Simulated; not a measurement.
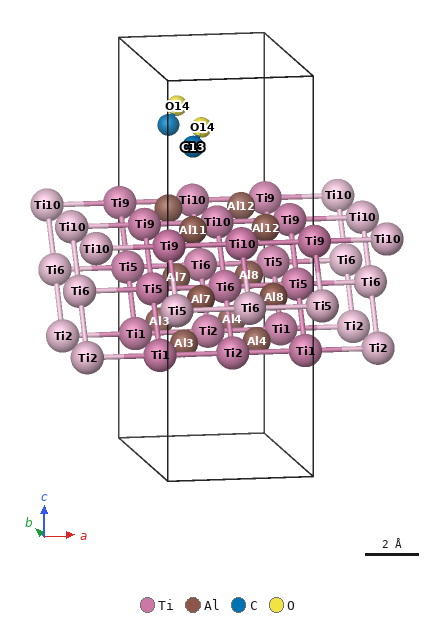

Fig. 1: The input geometry (ball-and-stick view of the 1 × 2 repeat of the cell, with the vacuum cut short, seen slightly off an axis; neighbours outside the cell are drawn fainter; atoms are numbered from 1 in the order of the input).

## Run report: Ti₆Al₆CO, single-point calculation

System: Ti₆Al₆CO (slab, 14 atoms in the cell).
Method: DFT PBE, scalar-relativistic, plane waves, PAW, no spin polarisation.

The structure derives from an entry of the Crystallography Open Database. Figures and captions count atoms from 1; the log counts them from 0 in places.

## Input
```yaml
crystal:
  lattice:
    - [5.6441828185, 0.0, 0.0]
    - [0.0, 4.9582470464, 0.0]
    - [0.0, 0.0, 22.6873157978]
  atoms:
    - { symbol: Ti, position: [0.0, 0.3239558521, 0.1763099714] }
    - { symbol: Ti, position: [0.5, 0.3239558521, 0.1763099714] }
    - { symbol: Al, position: [0.25, 0.8239558521, 0.1763099714] }
    - { symbol: Al, position: [0.75, 0.8239558521, 0.1763099714] }
    - { symbol: Ti, position: [0.0, 0.6377058016, 0.2779398612] }
    - { symbol: Ti, position: [0.5, 0.6377058016, 0.2779398612] }
    - { symbol: Al, position: [0.25, 0.1402178082, 0.2770225335] }
    - { symbol: Al, position: [0.75, 0.1402178082, 0.2770225335] }
    - { symbol: Ti, position: [0.0, 0.9595688129, 0.3760110215] }
    - { symbol: Ti, position: [0.5, 0.9595688129, 0.3760110215] }
    - { symbol: Al, position: [0.25, 0.456610508, 0.3829151] }
    - { symbol: Al, position: [0.75, 0.456610508, 0.3829151] }
    - { symbol: C, position: [0.25, 0.456610508, 0.5252854019] }
    - { symbol: O, position: [0.3380427728, 0.6326960536, 0.5508503478] }
basis:
  ecutwfc: 420
kpoints:
  mp_grid: { grid: [5, 6, 1] }
hamiltonian:
  xc: pbe
scf:
  occupations: { method: gaussian, width: 0.1 }
output:
  forces: true
  eigenvalues: true
  write_density: true
  write_potential: true
  elf: true
  volumetric_format: npy
efield:
  axis: 3
  dipole_correction: true
  ramp_width: 0.04
```

Launch command:
```bash
dft run input.yaml --threads 4 --pin off --max-ram 12288MiB --backend cpu --events-out ev --progress --plain --runs-dir out
```

## Log
```
Engine: dft, aarch64-unknown-linux-gnu
Pseudopotentials: kind: paw
Pseudopotential: Ti, paw, valence charge 12, recommended cutoff 420 eV (normal), Ti.paw
Pseudopotential: Al, paw, valence charge 3, recommended cutoff 420 eV (normal), Al.paw
Pseudopotential: C, paw, valence charge 4, recommended cutoff 420 eV (normal), C.paw
Pseudopotential: O, paw, valence charge 6, recommended cutoff 420 eV (normal), O.paw
Functional definition: PBE
  parameter kappa = 0.804
  parameter beta = 0.06672455060314922
  exchange = pbe_x(kappa = kappa, mu = beta*pi^2/3)
  correlation = pbe_c(beta = beta)
Crystal: 14 atoms, lattice volume = 634.910 Å³
Basis set: ecut = 420 eV, 12453 PW (Γ), exchange–correlation on 80×72×320 points (8 copies of the dense FFT grid, shifted against one another)
Bands: 64, of which v1, the nominal top of the filled ones, is band 50 counted from 1 (49 counted from 0)
Symmetry: 1 space group operations
Space group: P1 (ITA 1), of the structure as read, at distance tolerance 8.6e-5 Å
k-points: 16 of 30 (time reversal used)
Non-local potential: Ti, projectors of the file, l = 0: 3, l = 1: 2, l = 2: 3, l = 3: 1
Non-local potential: Al, projectors of the file, l = 0: 2, l = 1: 2, l = 2: 1
Non-local potential: C, projectors of the file, l = 0: 2, l = 1: 2, l = 2: 1
Non-local potential: O, projectors of the file, l = 0: 2, l = 1: 2, l = 2: 1
PAW form: soft (Blöchl's): semilocal exchange-correlation on the pseudo side does not see the compensation charge
PAW one-centre angular grid: Ti, 590 points (default); XC on 64 Gauss nodes
PAW one-centre angular grid: Al, 110 points (default); XC on 64 Gauss nodes
PAW one-centre angular grid: C, 110 points (default); XC on 64 Gauss nodes
PAW one-centre angular grid: O, 110 points (default); XC on 64 Gauss nodes
Initial density: superposition of atomic densities (neutral atoms: chi_scale 0, normalization atom), corrected by the library's trained network
Initial wavefunctions: pseudopotential atomic-orbital guess
Functional: x = pbe(κ = 0.804, μ = 0.2195149727645171), c = pbe(β = 0.06672455060314922)
SCF iter   1: F=—  HF=-19038.572689 eV  |F-HF|=—  |Δ(HF+E_count)|=         —  Δρ=6.69e-3  dr2=1.44e0  ethr=1.77e-3  p=-0.140 e·Å  D=-4.00e-2 V/Å  ΔV_dip=0.91 eV  dr2_dipole=7.36e-2  V_vac-E_F(+/−)=5.26/4.35 eV  ⟨swp⟩=7.8  Hψ=5006  notcnv=0
efield: sawtooth ramp at fractional position 0.8436 (placed from the atoms, in the widest stretch of the axis that holds none; the zero of the levels goes with the place), width 0.0400; the density the first Hamiltonian is built on has a dipole p = -0.140 e·Å; the dipole correction subtracts the counter field D = -4.00e-2 V/Å, which shifts the + side's vacuum level by +0.91 eV against the − side's; the planar-averaged density in the ramp window peaks in size at 1.8e-5 e/Å³
preconditioner: auto → LDOS  [metal: Δε(μ)=0.060 eV  Ē_g=4.203 eV  σ=0.100 eV  W_gap=0.31  n_scr=90 (ndim 8)  ℏωp=10.4 eV  f_vac=0.545  D(μ)=12.19/eV (n_scr^D=72)  β→1.0]
SCF iter   2: F=—  HF=-19038.516987 eV  |F-HF|=—  |Δ(HF+E_count)|=   5.57e-2  Δρ=3.47e-3  dr2=2.61e-1  ethr=1.44e-3  p=-0.028 e·Å  D=-7.99e-3 V/Å  ΔV_dip=0.18 eV  dr2_dipole=1.46e-2  V_vac-E_F(+/−)=4.34/4.16 eV  ⟨swp⟩=2.1  Hψ=1277  notcnv=0  defer=72
SCF iter   3: F=—  HF=-19038.513544 eV  |F-HF|=—  |Δ(HF+E_count)|=   3.44e-3  Δρ=1.80e-3  dr2=2.88e-2  ethr=2.61e-4  p=-0.045 e·Å  D=-1.29e-2 V/Å  ΔV_dip=0.29 eV  dr2_dipole=1.46e-4  V_vac-E_F(+/−)=4.48/4.19 eV  ⟨swp⟩=2.0  Hψ=1439  notcnv=0  defer=44
SCF iter   4: F=—  HF=-19038.512116 eV  |F-HF|=—  |Δ(HF+E_count)|=   1.43e-3  Δρ=1.28e-3  dr2=1.15e-2  ethr=2.88e-5  p=-0.035 e·Å  D=-1.01e-2 V/Å  ΔV_dip=0.23 eV  dr2_dipole=2.20e-4  V_vac-E_F(+/−)=4.41/4.18 eV  ⟨swp⟩=3.0  Hψ=1250  notcnv=0  defer=44
SCF iter   5: F=—  HF=-19038.510260 eV  |F-HF|=—  |Δ(HF+E_count)|=   1.86e-3  Δρ=2.01e-4  dr2=2.19e-4  ethr=1.15e-5  p=-0.035 e·Å  D=-9.96e-3 V/Å  ΔV_dip=0.23 eV  dr2_dipole=5.21e-7  V_vac-E_F(+/−)=4.40/4.18 eV  ⟨swp⟩=2.0  Hψ=1369  notcnv=0  defer=56
SCF iter   6: F=—  HF=-19038.510457 eV  |F-HF|=—  |Δ(HF+E_count)|=   1.97e-4  Δρ=7.47e-5  dr2=2.29e-5  ethr=2.19e-7  p=-0.036 e·Å  D=-1.03e-2 V/Å  ΔV_dip=0.23 eV  dr2_dipole=5.94e-7  V_vac-E_F(+/−)=4.41/4.18 eV  ⟨swp⟩=2.5  Hψ=1411  notcnv=0  defer=56
SCF iter   7: F=—  HF=-19038.510520 eV  |F-HF|=—  |Δ(HF+E_count)|=   6.28e-5  Δρ=2.65e-5  dr2=3.48e-6  ethr=2.29e-8  p=-0.036 e·Å  D=-1.03e-2 V/Å  ΔV_dip=0.23 eV  dr2_dipole=1.89e-8  V_vac-E_F(+/−)=4.41/4.18 eV  ⟨swp⟩=2.1  Hψ=1371  notcnv=0  defer=59
SCF iter   8: F=—  HF=-19038.510526 eV  |F-HF|=—  |Δ(HF+E_count)|=   5.76e-6  Δρ=9.15e-6  dr2=4.74e-7  ethr=3.48e-9  p=-0.036 e·Å  D=-1.02e-2 V/Å  ΔV_dip=0.23 eV  dr2_dipole=1.17e-8  V_vac-E_F(+/−)=4.41/4.18 eV  ⟨swp⟩=2.0  Hψ=1402  notcnv=0  defer=59
SCF iter   9: F=-19038.510527 eV  HF=-19038.510526 eV  |F-HF|=6.84e-8  |Δ(HF+E_count)|=   7.73e-7  Δρ=3.01e-6  dr2=6.07e-8  ethr=1.00e-10  p=-0.036 e·Å  D=-1.02e-2 V/Å  ΔV_dip=0.23 eV  dr2_dipole=1.46e-9  V_vac-E_F(+/−)=4.41/4.18 eV  ⟨swp⟩=25.6  Hψ=8840  notcnv=0
SCF 1 converged in 9 iterations: F = -19038.510527 eV  dr2 = 6.07e-8
  greatest PAW one-centre occupation: 0.999 electrons in one spin orbital (limit 2), on the Ti atom at site 5 (counted from 0), in its partial waves of l = 0
```

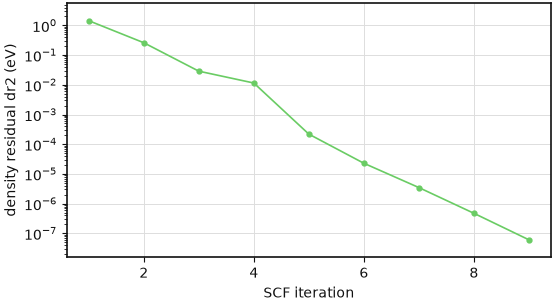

Fig. 2: Convergence of the self-consistent field: density residual dr2 against the SCF iteration. The residual falls at every step.

```
WARN: The output density's exchange-correlation potential varies sharply where the density is thin. Do not read a vacuum level from v_tot or v_xc, or from such a field of the output density. On a cell that repeats whose density bears no net charge and no dipole along the vacuum's axis use v_es (v_loc + v_h of the components); under efield.dipole_correction with no amplitude use v_es + v_field, which holds any external_charges[].barrier, or the levels of the report's work_function block, which leave it out; under a non-zero efield.amplitude the vacuum is tilted and has no level; on a cell that repeats and bears such a dipole with no correction it is tilted too, and efield.dipole_correction with no amplitude gives each side of its ramp a level where efield: is served; in a cell that repeats whose density bears a net charge (total_charge, or a fill off its count) it is curved and has none; of a slab under crystal.periodic whose density bears no net charge use v_es, which has a level on each side, short of where the two are joined; of another it falls or rises all the way out and has none; of a slab beside external_charges read slab_vacuum_level instead, which it has where they leave it neutral. The grid or the basis barely resolves most such structure, and the values can differ between equally converged runs; as a rule a tighter scf.convergence.dr2_threshold does not remove it. Where the density itself ripples (under the LDA too) a higher basis.ecutwfc lessens it. The files hold the spikes' plane waves up to the density's cutoff. Files: v_tot_of_output_density and the like, and their columns of v_z.tsv (output.write_potential); v_xc_of_output_density and the like, and their columns of v_comp_z.tsv (output.write_potential_components). Measured: with its Gaussian average of σ = 0.25 Å subtracted twice, the exchange-correlation potential is over 0.1 eV at 999 of the grid points where the equally averaged density (valence and model cores) is under 1e-3 e/Å³, and 1.14 eV at the most among them, at an averaged density of 9.3e-4 e/Å³. The input density's (outcome.potential() and, of a run that writes arrays, v_tot and v_xc) is over 0.1 eV, so measured, at 1052 points of its own thin density, 1.14 eV at the most. See output.write_potential in the manual, Limitations
SCF converged after 9 iterations
Free energy (F): -19038.510527 eV
Harris-Foulkes:  -19038.510526 eV  (|F-HF|=6.84e-8)
Internal energy: -19038.438427 eV  (E = F + TS)
E sigma→0 (E₀):  -19038.474477 eV
Entropy (-TS):   -0.072099 eV (-5.150 meV/atom)
Fermi energy:    0.794258 eV
Dipole field:    D = -0.010184 V/Å  (p = -0.035735 e·Å, saw-weighted, corrected)
Work function:   Φ+ = 4.4113 eV   Φ− = 4.1802 eV
Levels:          The Fermi level and band energies are counted from a zero that moves with the ramp; work functions are not
--- Per-component energies (eV) ---
  E_band       = -1998.725637
  E_kinetic    = 2016.951388
  E_local      = -55536.657850  (includes V_loc(G=0)·N_el)
  E_nonlocal   = 195.146125
  E_hartree    = 26732.268946
  E_xc         = -934.622361
  E_vxc        = -1044.599531  (∫ρ·V_xc dr)
  E_paw        = -9349.303417  (= ΣΔE_a)
  E_vpaw       = -1092.724459  (= ΣTr[D̂ρ^β])
  E_aug_tail   = 0.003168  (compensation charges beyond the density's cutoff)
  E_efield     = 0.000182  (sawtooth field / dipole correction)
  E_vefield    = -1.387838  (∫n·V_field dr)
  E_ewald      = 17837.775392
  E_smearing   = -0.072099  (= −TS)
  E_closure    = -0.000000  (closes the sum)
  Σ components = -19038.510527   (vs F -19038.510527, Δ=0.00e0)
--- Forces (eV/Å), atoms counted from 1 ---
  atom   1  Ti    -0.00380940    -0.00553202     0.30413481
  atom   2  Ti     0.00354720    -0.00536558     0.29966913
  atom   3  Al    -0.00065606     0.00752933    -0.30204358
  atom   4  Al     0.00023279     0.00596324    -0.30387370
  atom   5  Ti     0.00727078    -0.00380042    -0.00521690
  atom   6  Ti    -0.00206695    -0.00184829    -0.00767333
  atom   7  Al     0.00144453     0.01075782    -0.00499800
  atom   8  Al    -0.00223332     0.00577939     0.00252688
  atom   9  Ti    -0.00849705    -0.00618237    -0.02615214
  atom  10  Ti     0.00821902    -0.01193194    -0.03611431
  atom  11  Al    -0.00126002    -0.00099954    -0.02775038
  atom  12  Al    -0.00360741     0.00033625    -0.00576662
  atom  13  C      0.91644774     1.61925802     1.18217382
  atom  14  O     -0.91506640    -1.61400254    -1.06888775
  max |Σ_I F_I| component: 3.87e-5 eV/Å
--- Band table (eV; the first three rows and the last of 16) ---
  k-point 0: bands = ["-56.0995", "-56.0432", "-56.0216", "-55.9650", "-55.6835", "-55.6260", "-32.5419", "-32.4881", "-32.4555", "-32.4378", "-32.4007", "-32.3890", "-32.3829", "-32.3267", "-32.2963", "-32.2411", "-32.1260", "-32.0895", "-32.0326", "-31.9810", "-31.9307", "-31.8424", "-31.7942", "-31.6622", "-23.5804", "-8.8546", "-7.6523", "-6.3566", "-6.2837", "-6.0927", "-4.5805", "-3.9751", "-3.4716", "-3.1618", "-2.5185", "-1.8375", "-1.5292", "-1.4066", "-1.3663", "-1.3151", "-1.0576", "-0.8867", "-0.8061", "-0.7646", "-0.3023", "-0.0225", "0.1758", "0.2740", "0.4520", "0.6294", "0.7324", "0.8221", "0.9662", "1.6661", "1.8129", "2.0225", "2.2978", "2.3102", "2.4206", "2.6275", "2.6486", "2.7645", "2.7947", "2.8356"]
  k-point 1: bands = ["-56.0994", "-56.0431", "-56.0216", "-55.9650", "-55.6835", "-55.6260", "-32.5422", "-32.4882", "-32.4556", "-32.4377", "-32.4008", "-32.3889", "-32.3835", "-32.3270", "-32.2968", "-32.2413", "-32.1259", "-32.0894", "-32.0324", "-31.9810", "-31.9307", "-31.8424", "-31.7942", "-31.6622", "-23.5801", "-8.8615", "-7.4901", "-6.3427", "-6.2883", "-5.9868", "-4.5502", "-3.9636", "-3.5328", "-2.9913", "-2.5574", "-2.4746", "-1.8012", "-1.7069", "-1.6726", "-1.1704", "-0.8423", "-0.7305", "-0.5608", "-0.4670", "-0.0467", "0.0612", "0.0906", "0.3031", "0.4314", "0.5090", "0.7335", "0.8956", "1.1308", "1.5229", "1.6992", "1.9289", "2.1224", "2.2821", "2.3169", "2.6186", "2.6386", "2.6958", "2.8044", "2.8206"]
  k-point 2: bands = ["-56.0994", "-56.0431", "-56.0216", "-55.9650", "-55.6835", "-55.6260", "-32.5426", "-32.4884", "-32.4557", "-32.4375", "-32.4009", "-32.3887", "-32.3847", "-32.3276", "-32.2976", "-32.2417", "-32.1259", "-32.0892", "-32.0320", "-31.9810", "-31.9307", "-31.8423", "-31.7940", "-31.6622", "-23.5797", "-8.8754", "-7.0476", "-6.3351", "-6.2945", "-5.7988", "-4.6035", "-3.9696", "-3.6454", "-3.1807", "-2.6090", "-2.5331", "-2.4507", "-2.0534", "-1.4849", "-1.2503", "-0.7701", "-0.7446", "-0.5482", "-0.0555", "-0.0017", "0.1618", "0.2912", "0.4640", "0.5446", "0.6624", "0.8258", "1.1022", "1.2908", "1.3591", "1.4220", "1.7131", "1.7964", "1.8269", "1.9226", "2.3654", "2.6041", "2.6184", "2.6500", "2.7314"]
  k-point 15: bands = ["-56.0801", "-56.0627", "-56.0022", "-55.9846", "-55.6637", "-55.6459", "-32.5236", "-32.5069", "-32.4367", "-32.4198", "-32.3641", "-32.3466", "-32.2827", "-32.2778", "-32.2606", "-32.2334", "-32.1417", "-32.0919", "-32.0699", "-32.0521", "-31.9686", "-31.8263", "-31.8249", "-31.8108", "-23.5800", "-8.8621", "-6.7513", "-6.3238", "-6.2994", "-5.8578", "-5.3228", "-4.5316", "-4.0931", "-3.7338", "-3.0903", "-1.8743", "-1.3957", "-1.2872", "-0.9817", "-0.6032", "-0.5277", "-0.4193", "-0.2350", "-0.1351", "0.1243", "0.2802", "0.3292", "0.5534", "0.6373", "0.8494", "0.9067", "0.9826", "1.1477", "1.3607", "1.5514", "1.6040", "1.7941", "1.9076", "2.2724", "2.3372", "2.3742", "2.4327", "2.4672", "2.6975"]
```

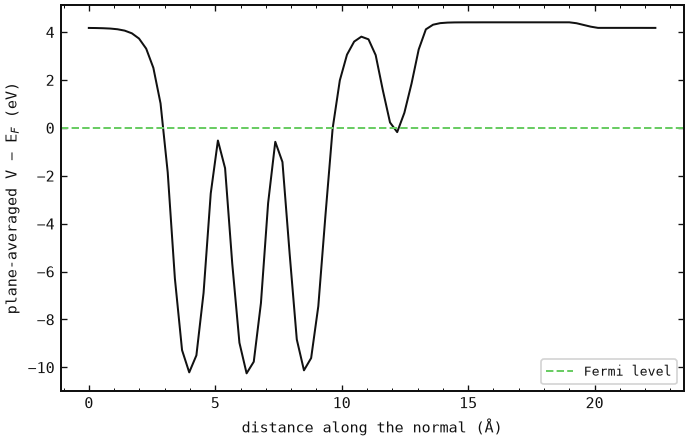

Fig. 3: Plane average of the electrostatic potential energy of an electron across the cell, from the Fermi level. The vacuum level lies 4.41 eV above the Fermi level on the upper side and 4.18 eV on the lower.

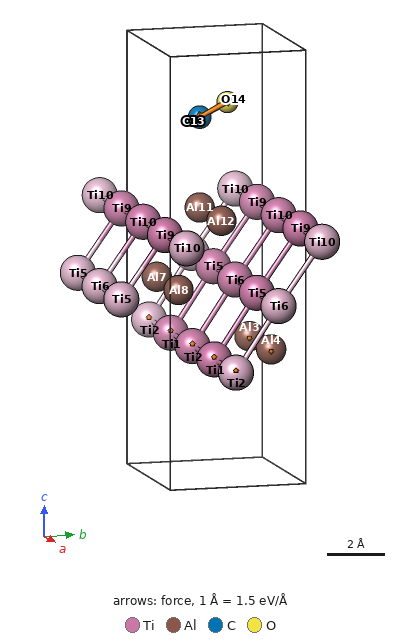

Fig. 4: Forces on the atoms as orange arrows (ball-and-stick view of the cell of the calculation, with the vacuum cut short, seen slightly off an axis; neighbours outside the cell are drawn fainter; atoms are numbered from 1 in the order of the input); the smallest are left out. The largest act on C13 (2.20 eV/Å); O14 (2.14 eV/Å). The geometry is not a stationary point of this energy.

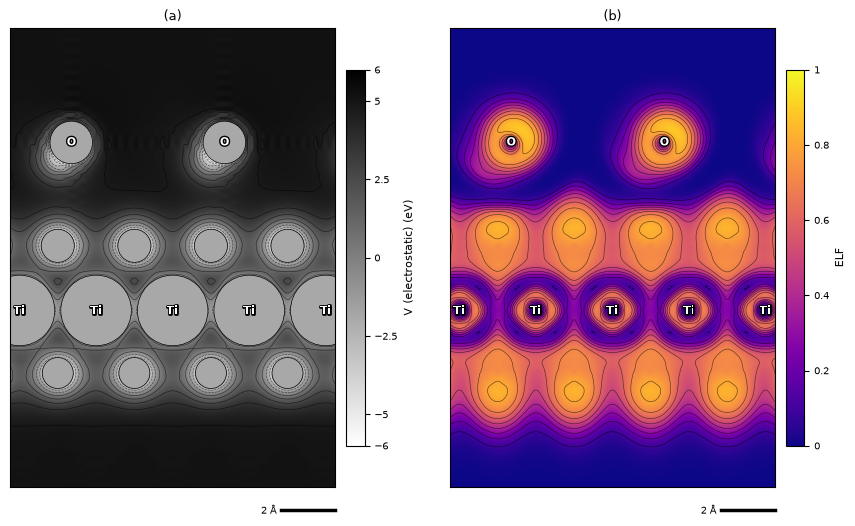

Fig. 5: (a) electrostatic potential energy of an electron; (b) electron localisation function on the (010) plane of the calculation cell, a cut from vacuum to vacuum. Grey discs, where drawn, cover atomic cores. The section cuts through Ti and O sites. Ti–Ti (2.82 Å): the ELF is about 0.25 at the midpoint; no shared electron pair. The strong features right at Ti lie inside the PAW spheres (semicore, d or f shells) and say nothing about bonding. Core electrons are frozen (PAW), so the fields are smoothed inside the atomic spheres.

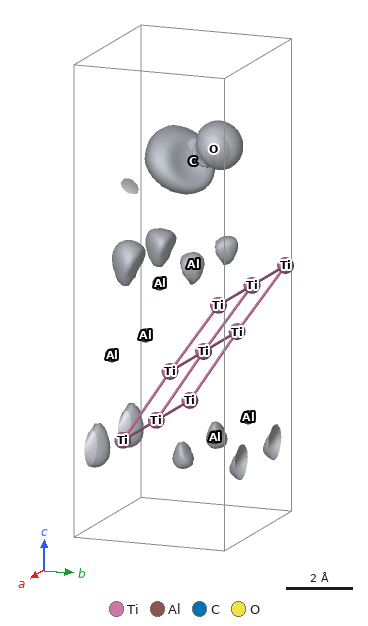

Fig. 6: Isosurface of the ELF at 0.8 (grey), seen slightly off an axis. Core shells and regions of very low density are left out. Sticks mark near contacts. Counts are for one cell; the picture repeats the cell along the surface.  Values along the shortest contacts: C–O (1.16 Å): the ELF peaks at about 0.85 between the atoms (inside overlapping PAW spheres, so only a guide); a multiple bond by its length, whose ELF region spreads away from the axis. Ti–Ti (2.74 Å): the ELF is about 0.30 at the midpoint (no shared electron pair).

## Key numbers

```tsv
quantity	value
outcome	converged
electrons treated	100
free energy	−19038.5105 eV
work function, top face	4.41 eV
work function, bottom face	4.18 eV
Fermi energy	0.794 eV
gap on the k-point mesh	none (metallic)
work function (upper face)	4.41 eV
largest force (length of the vector)	2.204 eV/Å
hardware	4 threads of Arm Neoverse V2, 24 GiB of memory available, shared host
wall time	19 s (CPU time 74 s)
peak memory	1.5 GiB
```

## Notes

Warnings of the run: the exchange-correlation potential is rough where the density is thin.
